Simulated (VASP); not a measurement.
# Band structure of YB₆

YB₆ in the cubic space group Pm3̄m; a = 4.144 Å. These bands were calculated in VASP with the LDA functional (7 × 7 × 7 k-points). Dots are the computed points. Zero is the Fermi level.

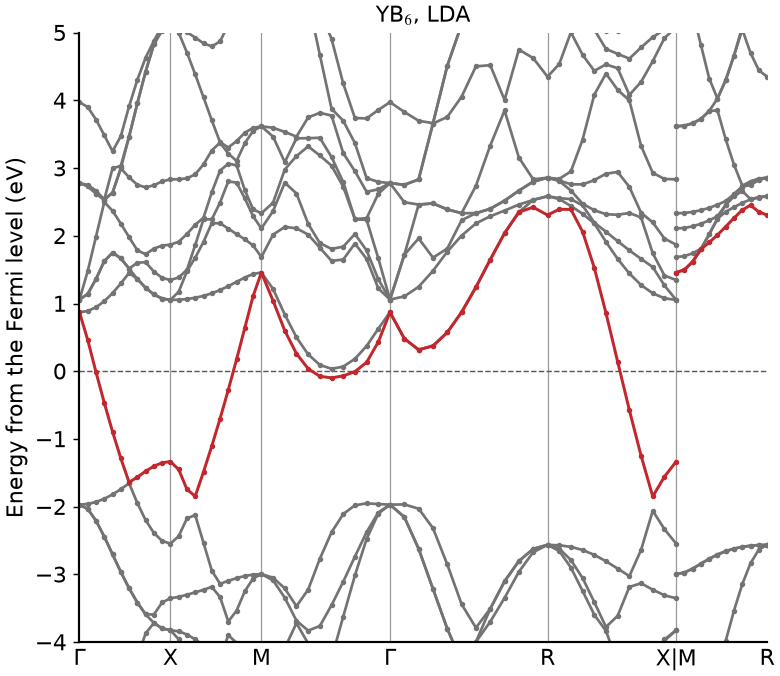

One band crosses the Fermi level on these lines, so there is no gap. It runs from −1.85 eV between X and R (about 18 % of the way from X) to 2.45 eV between R and M (about 18 % of the way from R).

The run (VASP, SCF and bands, LDA, YB6, 7 atoms, k-mesh 7×7×7, cutoff 420 eV) took 8.8 s on 8 MPI ranks of Intel Xeon 6975P-C (Granite Rapids), shared host.
